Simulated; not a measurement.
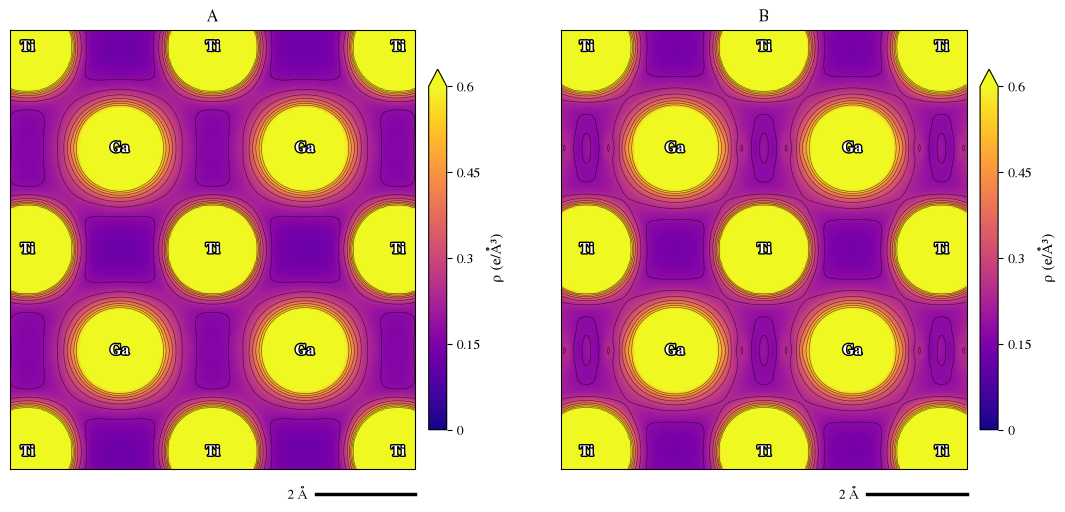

TiGa. The valence electron density of two cells that differ in size and shape, on the (11̄0) plane of each (indices in the axes of the calculation cell), at one length scale and on one colour scale: A has 15.4 Å³ an atom and B 14.7.

These are results of an electronic-structure code, DFT LDA, scalar-relativistic, plane waves, PAW, not measurements.

The density is the valence pseudo-density of a PAW calculation; it isn't the true density close to the nuclei.

The larger cell:

```yaml
crystal:
  lattice:
    - [2.87340, 0.00000, 0.00000]
    - [0.00000, 2.87340, 0.00000]
    - [0.00000, 0.00000, 3.71850]
  atoms:
    - { symbol: Ti, position: [0.50000, 0.50000, 0.50000] }
    - { symbol: Ga, position: [0.00000, 0.00000, 0.00000] }
```

The smaller cell: a = 2.873 Å, b = 2.873 Å, c = 3.564 Å, α = 90.00°, β = 90.00°, γ = 90.00°.

**What changes from the larger cell to the smaller?**

From the larger cell to the smaller, Ti–Ga goes from 2.75 to 2.70 Å, and the density at its midpoint from 0.23 to 0.24 e/Å³; the pressure goes from −6 to −0.5 GPa.

Cost: of two timed runs behind this (LDA single point; inputs of 2 atoms), the shorter needed 25 s of wall time and the longer 26 s, on one thread of Arm Neoverse N1. Launch command: `dft run input.yaml --threads 1 --pin off --max-ram 2048MiB --backend cpu --events-out ev --progress --plain --runs-dir out`. The hosts were shared, and the program was a development build.
